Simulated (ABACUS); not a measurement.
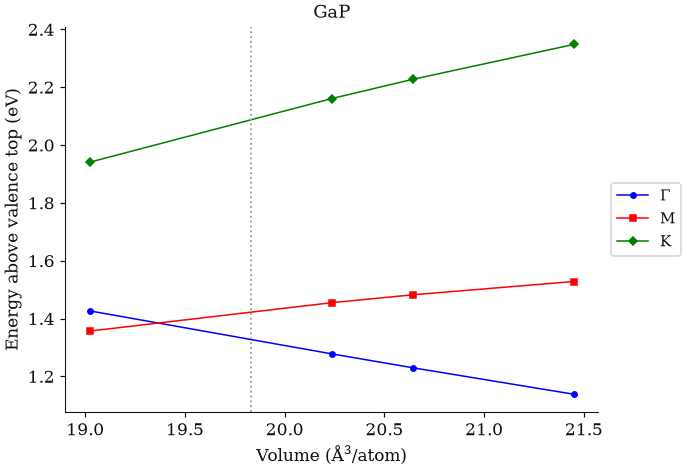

Lowest conduction level at each named k point, counted from the valence-band top at Γ. One run is left out (dotted line).

System: wurtzite GaP, space group P6_3mc (No. 186), 4 atoms in the cell. The cell is scaled at fixed shape and fractional positions. At 20.24 Å³/atom, a = 3.842 Å, c = 6.333 Å (hexagonal axes). Level of theory: AM05, PseudoDojo NC SR 0.5 PBE stringent, no spin polarisation, no spin-orbit coupling, 6×6×3 k mesh, 1551 eV cutoff, Fermi-Dirac smearing of 0.05 eV; code ABACUS.

```csv
volume,Γ (eV),M (eV),K (eV)
19.02 Å³/atom,1.43,1.36,1.94
20.24 Å³/atom,1.28,1.45,2.16
20.64 Å³/atom,1.23,1.48,2.23
21.45 Å³/atom,1.14,1.53,2.35
```

Fill in the row for 19.83 Å³/atom.

Answer. Fits through the other points against the logarithm of the volume give 1.33 eV at Γ, 1.42 eV at M and 2.09 eV at K (straight lines). The run itself gives 1.33, 1.43 and 2.09 eV, within 0.01 eV of the estimates.

Does the lowest of these conduction levels change place?

Answer. Going by straight lines between the points, the lowest is the one at M up to about 19.35 Å³/atom and the one at Γ beyond. With the valence top at Γ, the lowest of these transitions turns from indirect to direct near 19.35 Å³/atom.

The potentials were made for another functional. LDA, GGA and most meta-GGA functionals understate gaps. The usual form of GaP is zincblende. A mesh with an odd division misses points of the zone boundary, where a smaller gap can lie.

Wall times with 4 atoms in the input: AM05 equation of state (4 runs), 24 to 33 s each; AM05 band structure, 31 s. They ran on 4 MPI ranks of Intel Xeon Platinum 8375C (Ice Lake). Launch command: `OMP_NUM_THREADS=1 mpirun -np 4 abacus > log`. The times give a sense of scale, and aren't a controlled comparison. The hosts were shared with other jobs, which can slow a run.
